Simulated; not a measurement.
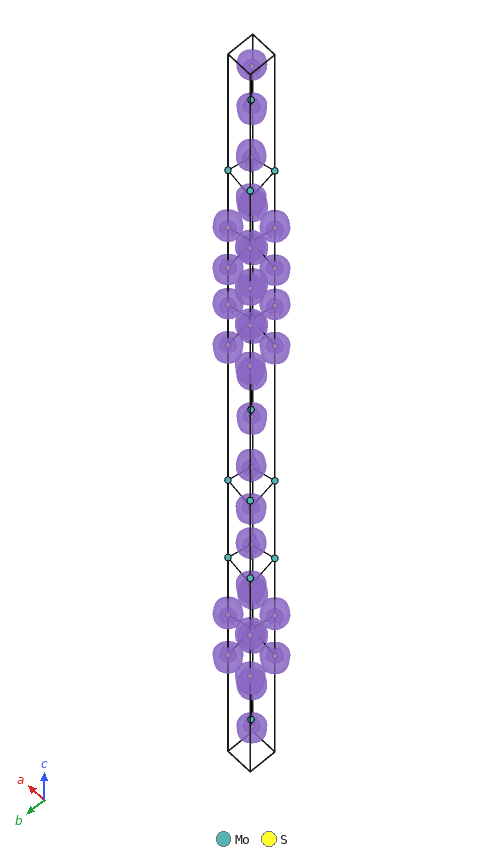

Figure 1: MoS2. Isosurface of the electron localisation function at 0.75 (purple), seen at an oblique angle. Only the valence region is drawn (cores and ρ < 0.01 e/Å³ removed). Sticks mark near contacts.

Space group R3m; not relaxed (largest force 0.7 eV/Å); computed without spin polarisation.

Computed with an electronic-structure code, DFT PBE+D3(BJ), scalar-relativistic, plane waves, PAW.

Core electrons are frozen (PAW), and the valence fields are smoothed inside the atomic spheres.

Input file:

```
crystal:
  lattice:
    - [-1.5764743774, -2.7305337185, 0.0]
    - [1.5764743774, -2.7305337185, 0.0]
    - [0.0, -3.6407116247, 17.9896049492]
  atoms:
    - { symbol: Mo, position: [0.444421819, 0.444421819, 0.8333672715] }
    - { symbol: Mo, position: [0.2221995968, 0.2221995968, 0.1667006048] }
    - { symbol: Mo, position: [0.3333107079, 0.3333107079, 0.5000339382] }
    - { symbol: S, position: [0.608727249, 0.608727249, 0.5869091264] }
    - { symbol: S, position: [-0.2801616398, -0.2801616398, 0.9202424598] }
    - { symbol: S, position: [0.4976161379, 0.4976161379, 0.2535757931] }
    - { symbol: S, position: [0.7246175986, 0.7246175986, 0.4130736021] }
    - { symbol: S, position: [-0.1642712903, -0.1642712903, 0.7464069354] }
    - { symbol: S, position: [0.6135064875, 0.6135064875, 0.0797402687] }
basis:
  ecutwfc: 420
kpoints:
  mp_grid: { grid: [10, 10, 2] }
hamiltonian:
  xc: pbe
  dispersion: d3bj
scf:
  occupations: { method: gaussian, width: 0.05 }
output:
  forces: true
  stress: true
  eigenvalues: true
  write_density: true
  write_potential: true
  elf: true
  volumetric_format: npy
```

Run with:

```sh
dft run input.yaml --threads 2 --pin off --max-ram 5120MiB --backend cpu --events-out ev --progress --plain --runs-dir out
```

Below, planes, directions and counts refer to the conventional cell (a = 3.15 Å, b = 3.15 Å, c = 53.97 Å, α = 90.00°, β = 90.00°, γ = 120.00°).

> Identify the bonds, lone pairs and shells in this picture.

The ELF exceeds this value in 18 regions wrapped around S (the valence shell of each), counted in one cell of 27 atoms. Regions shared between cells count once. Profiles from the grid: Mo–S (2.40 Å): the ELF peaks at about 0.85 in the valence shell of S, 0.8 Å from its nucleus, and is about 0.45 at the midpoint.

> Metal or insulator at this level of theory?

It is gapped, with a Kohn–Sham gap of 0.63 eV on the k-point mesh, an upper bound to the gap of this method.

Timing: the PBE+D3(BJ) single point behind this (9 atoms in its input) took 13 s of wall time on 2 threads of Intel Xeon 6975P-C (Granite Rapids), with a peak memory of 0.67 GiB. The host was shared, and the program was a development build.
